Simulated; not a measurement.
# LiAl3Ga3As6: one change and its effect

System: LiAl3Ga3As6 (defect cell, 13 atoms in the cell, total charge +1).
Method of the first run: DFT PBEsol, scalar-relativistic, plane waves, PAW, PAW set soft_1, no spin polarisation.

The structure derives from a Materials Project entry. Text and figures count atoms from 1; the logs count them from 0 in places.

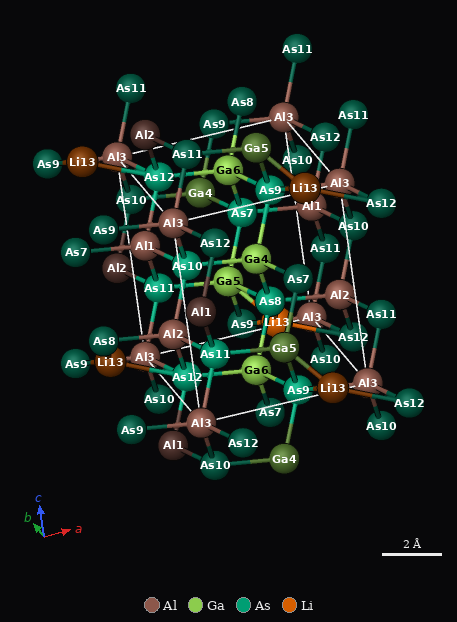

Figure 1. The structure as given in the input (ball-and-stick view of the cell of the calculation, seen slightly off an axis; neighbours outside the cell are drawn fainter; atoms are numbered from 1 in the order of the input).

### The input, the first run
```yaml
crystal:
  lattice:
    - [-2.0043598364, -1.1572176911, -6.5436546976]
    - [-6.0130795093, -3.4716530734, 0.0]
    - [-6.0130795093, 3.4716530734, 0.0]
  atoms:
    - { symbol: Al, position: [0.0007067391, 0.666431087, 0.6666666667] }
    - { symbol: Al, position: [0.0007067391, 0.3330977536, 0.3333333333] }
    - { symbol: Al, position: [0.0007067391, 0.9997644203, 0.0] }
    - { symbol: Ga, position: [0.4996101919, 0.1667966027, 0.6666666667] }
    - { symbol: Ga, position: [0.4996101919, 0.8334632694, 0.3333333333] }
    - { symbol: Ga, position: [0.4996101919, 0.500129936, 0.0] }
    - { symbol: As, position: [0.6250078732, 0.7916640423, 0.6666666667] }
    - { symbol: As, position: [0.6250078732, 0.4583307089, 0.3333333333] }
    - { symbol: As, position: [0.6250078732, 0.1249973756, 0.0] }
    - { symbol: As, position: [0.1246721957, 0.2917759348, 0.6666666667] }
    - { symbol: As, position: [0.1246721957, 0.9584426014, 0.3333333333] }
    - { symbol: As, position: [0.1246721957, 0.6251092681, 0.0] }
    - { symbol: Li, position: [0.7288648123, -0.2427556086, 1.1109117823] }
total_charge: 1
basis:
  ecutwfc: 420
kpoints:
  mp_grid: { grid: [4, 4, 4] }
hamiltonian:
  xc: pbesol
  pseudopotentials: { kind: paw, paw: { folder: soft_1 } }
scf:
  occupations: { method: gaussian, width: 0.05 }
output:
  forces: true
  stress: true
  eigenvalues: true
```

Command:
```bash
dft run input.yaml --threads 4 --pin off --max-ram 8192MiB --backend cpu --events-out ev --progress --plain --runs-dir out
```

Hardware: 4 threads of Arm Neoverse V1, 24 GiB of memory available, shared host.

### Output, shortened to warnings, some set-up lines, iterations and results (the first run)
```
Warning: [file] the record states the generating functional pbe (its physics header spells it `PBE`), which answers neither for hamiltonian.xc's functional nor for the pbesol family's — results may be inconsistent (PPs are generated against a specific XC)
Warning: [file] the record states the generating functional pbe (its physics header spells it `PBE`), which answers neither for hamiltonian.xc's functional nor for the pbesol family's — results may be inconsistent (PPs are generated against a specific XC)
Warning: [file] the record states the generating functional pbe (its physics header spells it `PBE`), which answers neither for hamiltonian.xc's functional nor for the pbesol family's — results may be inconsistent (PPs are generated against a specific XC)
Warning: [file] the record states the generating functional pbe (its physics header spells it `PBE`), which answers neither for hamiltonian.xc's functional nor for the pbesol family's — results may be inconsistent (PPs are generated against a specific XC)
Basis set: ecut = 420 eV, 5345 PW (Γ), exchange–correlation on 96×96×96 points (8 copies of the dense FFT grid, shifted against one another)
Symmetry: 1 space group operations
k-points: 36 of 64 (time reversal used)
Initial density: superposition of atomic densities (chi_scale 0.1, normalization cell, long waves kept (reshape's long-wave potential 0.04 eV rms))
[...]
SCF iter   1: F=—  HF=-41899.086132 eV  |F-HF|=—  |Δ(HF+E_count)|=         —  Δρ=5.66e-2  dr2=8.84e0  ethr=3.10e-3  ⟨swp⟩=6.1  Hψ=11297  notcnv=0  defer=26
SCF iter   2: F=—  HF=-41896.739780 eV  |F-HF|=—  |Δ(HF+E_count)|=    2.35e0  Δρ=2.59e-2  dr2=1.96e0  ethr=3.10e-3  ⟨swp⟩=3.0  Hψ=5341  notcnv=0  defer=277
SCF iter   3: F=—  HF=-41896.095068 eV  |F-HF|=—  |Δ(HF+E_count)|=   6.45e-1  Δρ=7.34e-3  dr2=1.60e-1  ethr=1.40e-3  ⟨swp⟩=3.1  Hψ=4547  notcnv=0  defer=277
SCF iter   4: F=—  HF=-41896.010222 eV  |F-HF|=—  |Δ(HF+E_count)|=   8.48e-2  Δρ=3.23e-3  dr2=2.50e-2  ethr=1.14e-4  ⟨swp⟩=3.2  Hψ=5911  notcnv=0  defer=271
SCF iter   5: F=—  HF=-41896.015927 eV  |F-HF|=—  |Δ(HF+E_count)|=   5.71e-3  Δρ=8.25e-4  dr2=2.56e-3  ethr=1.79e-5  ⟨swp⟩=2.2  Hψ=4633  notcnv=0  defer=154
SCF iter   6: F=—  HF=-41896.016392 eV  |F-HF|=—  |Δ(HF+E_count)|=   4.65e-4  Δρ=3.32e-4  dr2=3.95e-4  ethr=1.83e-6  ⟨swp⟩=2.0  Hψ=5246  notcnv=0  defer=154
SCF iter   7: F=—  HF=-41896.016500 eV  |F-HF|=—  |Δ(HF+E_count)|=   1.09e-4  Δρ=1.23e-4  dr2=3.80e-5  ethr=2.82e-7  ⟨swp⟩=2.0  Hψ=5246  notcnv=0  defer=154
SCF iter   8: F=—  HF=-41896.016653 eV  |F-HF|=—  |Δ(HF+E_count)|=   1.53e-4  Δρ=3.01e-5  dr2=2.91e-6  ethr=2.72e-8  ⟨swp⟩=2.0  Hψ=4210  notcnv=0  defer=154
SCF iter   9: F=—  HF=-41896.016656 eV  |F-HF|=—  |Δ(HF+E_count)|=   2.84e-6  Δρ=1.70e-5  dr2=6.32e-7  ethr=2.08e-9  ⟨swp⟩=2.0  Hψ=5174  notcnv=0  defer=154
SCF iter  10: F=-41896.016656 eV  HF=-41896.016656 eV  |F-HF|=2.09e-8  |Δ(HF+E_count)|=   5.58e-7  Δρ=3.80e-6  dr2=2.99e-8  ethr=7.14e-11  ⟨swp⟩=10.8  Hψ=16226  notcnv=0
SCF 1 converged in 10 iterations: F = -41896.016656 eV  dr2 = 2.99e-8
SCF converged after 10 iterations
Free energy (F): -41896.016656 eV
Harris-Foulkes:  -41896.016656 eV  (|F-HF|=2.09e-8)
Internal energy: -41896.016656 eV  (E = F + TS)
E sigma→0 (E₀):  -41896.016656 eV
Fermi energy:    7.396223 eV
--- Per-component energies (eV) ---
  E_band       = -1869.193757
  E_kinetic    = 1003.709230
  E_local      = -19251.788727  (includes V_loc(G=0)·N_el)
  E_nonlocal   = -2616.968732
  E_hartree    = 10813.430573
  E_xc         = -723.256222
  E_vxc        = -702.249205  (∫ρ·V_xc dr)
  E_paw        = -19076.486520  (= ΣΔE_a)
  E_vpaw       = -1928.754513  (= ΣTr[D̂ρ^β])
  E_aug_tail   = -0.000514  (compensation charges beyond the density's cutoff)
  E_ewald      = -12053.100680
  E_core_change = 8.444936  (= ΣΔE_core)
  E_smearing   = -0.000000  (= −TS)
  E_closure    = -0.000000  (closes the sum)
  E_deformation_potential = 13.811687  (in the stress; not in F)
  Σ components = -41896.016656   (vs F -41896.016656, Δ=0.00e0)
--- Forces (eV/Å), atoms counted from 1 ---
  atom   1  Al     0.12389270    -0.03355012    -0.15966984
  atom   2  Al     0.13032297     0.43640585    -0.61912487
  atom   3  Al    -0.35289753    -0.33835302    -0.64282517
  atom   4  Ga     0.14408640     0.05854199     0.40860812
  atom   5  Ga    -1.37407727     0.79410548     1.85342650
  atom   6  Ga    -0.04067604    -0.11513525     0.14997806
  atom   7  As     0.03272687    -0.01046152    -0.08569073
  atom   8  As     0.49158444     1.51014639     0.46432637
  atom   9  As    -1.06533697    -1.19687431     0.48089734
  atom  10  As    -0.03183527    -0.03682501     0.04070552
  atom  11  As     0.00240429    -0.00907793     0.02061204
  atom  12  As     0.04332555     0.02080476     0.10630255
  atom  13  Li     1.89650727    -1.07974551    -2.01756523
  max |Σ_I F_I| component: 2.74e-5 eV/Å
--- Stress (GPa, compression-positive) ---
        3.960825       0.941299      -1.099490
        0.941297       5.047955       0.626476
       -1.099490       0.626486       3.643358
  P = ⅓ Tr σ = 4.2174 GPa (42.174 kbar)
```

The input of the second run differs as follows (lines with − go, lines with + come):
```diff
+  eigensolver: { kind: davidson }
+accuracy: high
```

Predict how the results change.

The energy doesn't change within 0.01 meV per atom. The SCF takes 14 iterations against 10. On the same kind of shared host the second run took about 2 times as long.

### Output, shortened to warnings, some set-up lines, iterations and results (the second run)
```
Warning: [file] the record states the generating functional pbe (its physics header spells it `PBE`), which answers neither for hamiltonian.xc's functional nor for the pbesol family's — results may be inconsistent (PPs are generated against a specific XC)
Warning: [file] the record states the generating functional pbe (its physics header spells it `PBE`), which answers neither for hamiltonian.xc's functional nor for the pbesol family's — results may be inconsistent (PPs are generated against a specific XC)
Warning: [file] the record states the generating functional pbe (its physics header spells it `PBE`), which answers neither for hamiltonian.xc's functional nor for the pbesol family's — results may be inconsistent (PPs are generated against a specific XC)
Warning: [file] the record states the generating functional pbe (its physics header spells it `PBE`), which answers neither for hamiltonian.xc's functional nor for the pbesol family's — results may be inconsistent (PPs are generated against a specific XC)
Basis set: ecut = 420 eV, 5345 PW (Γ), exchange–correlation on 108×108×108 points (8 copies of the dense FFT grid, shifted against one another)
Symmetry: 1 space group operations
k-points: 36 of 64 (time reversal used)
Initial density: superposition of atomic densities (chi_scale 0.1, normalization cell, long waves kept (reshape's long-wave potential 0.04 eV rms))
[...]
SCF iter   1: F=—  HF=-41898.839164 eV  |F-HF|=—  |Δ(HF+E_count)|=         —  Δρ=5.63e-2  dr2=8.56e0  ethr=1.00e-1  ⟨swp⟩=5.5  Hψ=8490  notcnv=0
SCF iter   2: F=—  HF=-41896.717783 eV  |F-HF|=—  |Δ(HF+E_count)|=    2.12e0  Δρ=2.70e-2  dr2=2.15e0  ethr=6.11e-3  ⟨swp⟩=6.4  Hψ=7580  notcnv=0  defer=20
SCF iter   3: F=—  HF=-41896.090638 eV  |F-HF|=—  |Δ(HF+E_count)|=   6.27e-1  Δρ=6.19e-3  dr2=1.28e-1  ethr=8.75e-5  ⟨swp⟩=3.9  Hψ=14943  notcnv=0  defer=10
SCF iter   4: F=—  HF=-41896.008847 eV  |F-HF|=—  |Δ(HF+E_count)|=   8.18e-2  Δρ=4.05e-3  dr2=3.28e-2  ethr=8.75e-5  ⟨swp⟩=5.3  Hψ=8587  notcnv=0  defer=11
SCF iter   5: F=—  HF=-41896.017338 eV  |F-HF|=—  |Δ(HF+E_count)|=   8.49e-3  Δρ=1.01e-3  dr2=4.27e-3  ethr=2.34e-5  ⟨swp⟩=4.0  Hψ=6627  notcnv=0
[... 5 lines ...]
SCF iter  11: F=-41896.016656 eV  HF=-41896.016656 eV  |F-HF|=1.59e-8  |Δ(HF+E_count)|=   8.01e-8  Δρ=2.68e-6  dr2=1.74e-8  ethr=9.22e-11  ⟨swp⟩=4.0  Hψ=7336  notcnv=0
SCF iter  12: F=—  HF=-41896.016656 eV  |F-HF|=—  |Δ(HF+E_count)|=   3.19e-9  Δρ=1.18e-6  dr2=3.60e-9  ethr=1.24e-11  ⟨swp⟩=4.0  Hψ=8003  notcnv=0
SCF iter  13: F=—  HF=-41896.016656 eV  |F-HF|=—  |Δ(HF+E_count)|=  3.64e-11  Δρ=4.89e-7  dr2=6.88e-10  ethr=2.57e-12  ⟨swp⟩=4.0  Hψ=7124  notcnv=0
SCF iter  14: F=-41896.016656 eV  HF=-41896.016656 eV  |F-HF|=0.00e0  |Δ(HF+E_count)|=  6.48e-10  Δρ=1.52e-7  dr2=8.72e-11  ethr=1.35e-12 (applied; sched 1.00e-12)  ⟨swp⟩=3.0 …
SCF 1 converged in 14 iterations: F = -41896.016656 eV  dr2 = 8.72e-11
  Residual-converged pass: ⟨swp⟩=4.0  Hψ=8109  notcnv=0  max |occ|·‖R‖ = 2.4e-7 eV (tolerance 2.5e-7 eV)  dr2=9.76e-11  dr2_onsite=9.52e-11  max |Δocc| = 1.6e-25
SCF converged after 14 iterations
Free energy (F): -41896.016656 eV
Harris-Foulkes:  -41896.016656 eV  (|F-HF|=0.00e0)
Internal energy: -41896.016656 eV  (E = F + TS)
E sigma→0 (E₀):  -41896.016656 eV
Fermi energy:    7.396221 eV
--- Per-component energies (eV) ---
  E_band       = -1869.184343
  E_kinetic    = 1003.710036
  E_local      = -19251.785049  (includes V_loc(G=0)·N_el)
  E_nonlocal   = -2616.970125
  E_hartree    = 10813.425613
  E_xc         = -723.256714
  E_vxc        = -702.249825  (∫ρ·V_xc dr)
  E_paw        = -19076.484157  (= ΣΔE_a)
  E_vpaw       = -1928.739907  (= ΣTr[D̂ρ^β])
  E_aug_tail   = -0.000514  (compensation charges beyond the density's cutoff)
  E_ewald      = -12053.100680
  E_core_change = 8.444936  (= ΣΔE_core)
  E_smearing   = -0.000000  (= −TS)
  E_closure    = 0.000000  (closes the sum)
  E_deformation_potential = 13.811687  (in the stress; not in F)
  Σ components = -41896.016656   (vs F -41896.016656, Δ=0.00e0)
--- Forces (eV/Å), atoms counted from 1 ---
  atom   1  Al     0.12389568    -0.03354489    -0.15967764
  atom   2  Al     0.13031820     0.43640389    -0.61913301
  atom   3  Al    -0.35289581    -0.33835625    -0.64283311
  atom   4  Ga     0.14408740     0.05854046     0.40861743
  atom   5  Ga    -1.37407926     0.79410513     1.85342779
  atom   6  Ga    -0.04067361    -0.11513379     0.14998502
  atom   7  As     0.03272491    -0.01046196    -0.08568875
  atom   8  As     0.49159148     1.51015982     0.46433822
  atom   9  As    -1.06534475    -1.19688632     0.48090790
  atom  10  As    -0.03183489    -0.03682492     0.04069840
  atom  11  As     0.00240846    -0.00907930     0.02060583
  atom  12  As     0.04332385     0.02080509     0.10629243
  atom  13  Li     1.89647811    -1.07972641    -2.01753922
  max |Σ_I F_I| component: 1.30e-6 eV/Å
--- Stress (GPa, compression-positive) ---
        3.960778       0.941269      -1.099447
        0.941267       5.047870       0.626448
       -1.099447       0.626458       3.643319
  P = ⅓ Tr σ = 4.2173 GPa (42.173 kbar)
```

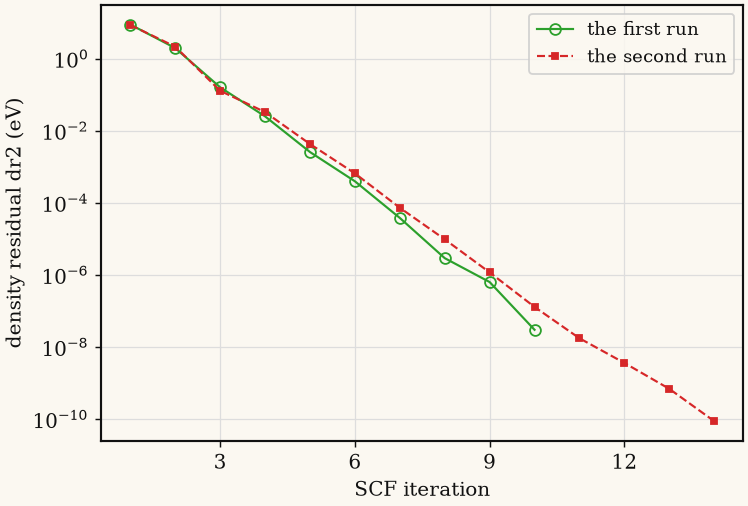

Figure 2. Convergence of the two runs: density residual dr2 against the SCF iteration. The first run takes 10 iterations in all, and the second run takes 14.

### The two runs side by side

| quantity | the first run | the second run |
| --- | --- | --- |
| outcome | converged | converged |
| free energy per atom (eV) | −3222.7705 | −3222.7705 |
| gap on the mesh (eV) | 0.67 | 0.67 |
| largest force (eV/Å) | 2.972 | 2.972 |
| SCF iterations | 10 | 14 |
| irreducible k-points | 36 | 36 |
| plane waves at Γ | 5345 | 5345 |
| wall time (shared host) | 30 s | 58 s |

For both runs: Warnings: the PAW datasets were made with another functional.
